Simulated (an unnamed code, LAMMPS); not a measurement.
# Gap against volume in glassy 32SiO2-44B2O3-12CaO-12K2O (mol %) (128 atoms)

Density of this cell: 2.40 g/cm³. The cell holds 128 atoms: 11 Si, 30 B, 4 Ca, 8 K and 75 O. Its edges and angles: a = 11.580 Å, b = 11.977 Å, c = 11.490 Å, α = 89.0°, β = 89.9°, γ = 90.4°. The starting structure: 128 atoms (11 Si, 30 B, 4 Ca, 8 K, 75 O) placed at random at 2.23 g/cm³, melted at 3000 K for 20 ps at fixed volume with the Buckingham and Coulomb pair potential of Guillot and Sator (Geochim. Cosmochim. Acta 71, 1249 (2007)) with the boron terms of Wang et al. (J. Non-Cryst. Solids 498, 294 (2018)). Quenched from 3000 K to 300 K at 20 K/ps and fixed volume, held 10 ps at zero pressure.

Calculated with the unnamed code: Kohn-Sham DFT, PBE, PAW (set soft_2), plane waves; cutoff 420 eV, Γ point, fermi-dirac smearing of 0.05 eV. The relaxed cell was scaled evenly and the atoms were relaxed at each volume. The gap is that between the highest filled and the lowest empty Kohn-Sham level on the run's k-points.

```
volume (Å³/atom)  gap (eV)
          11.203               4.181
          11.701                   ?
          12.075               3.944
          12.448               3.822
          12.821               3.684
          13.195               3.587
```

**Question.** Fit a straight line in ln V to the rows given and interpolate to the withheld row.

Worked fit:

A volume deformation potential makes the spacing linear in u = ln(V/V0), with V0 = 12.448 Å³ the relaxed volume; v is the spacing.

```
u = ln(V/V0)  v (eV)
   -0.105361  4.1812
  -0.0304587  3.9437
           0  3.8219
   0.0295592  3.6844
   0.0582685  3.5866
```

With n = 5: mean u = -0.00959836, mean v = 3.84356, Σ(u − ū)² = 0.015837, Σ(u − ū)(v − v̄) = -0.058301. Slope b = -0.058301 / 0.015837 = -3.6814; intercept a = v̄ − b ū = 3.8082.

At the withheld volume u = -0.06188, and v = a + b u.

Prediction at 11.701: 4.036 eV. The run gave 4.068 eV, so the fit is low by 0.032 eV (0.78 % of the value).

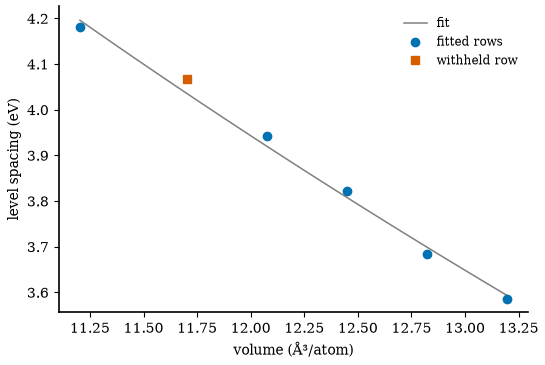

The fit, the rows that it rests on and the withheld row.

The slope, -3.68 eV, says that the spacing narrows on expansion. Among the rows given, the largest miss of the fit is at 12.075, by 0.023 eV (3.9 % of the range of the table).

Limits: The table spans 16 % in volume, wide for a linear law. Semilocal functionals tend to put gaps under measured ones. Only the Γ point is sampled. Atoms move by up to 0.5 Å in these relaxations, so the structure changes along the series. Defect or tail levels can set the spacing of a disordered cell.

Wall times in the study that this comes from, which may hold more runs than are used here (unnamed code, PBE, K8Ca4Si11B30O75, 128 atoms, k-mesh 1×1×1, cutoff 420 eV), all on 4 threads of AMD EPYC 9R45 (Zen 5), shared host:

| run | runs | wall time |
| --- | --- | --- |
| SCF and DOS | 1 | 15 s |
| relaxation of atoms | 5 | 94 s to 3.6 min each |

[Logs are printed without paths, hosts, clocks, repeated set-up lines and the standing remarks that a program may print on its own settings, such as how far it seeks lower states.]

[Hosts, paths, dates, database ids (printed as entryN), source tags and the programs' standing remarks are cut or masked in the printed files.]
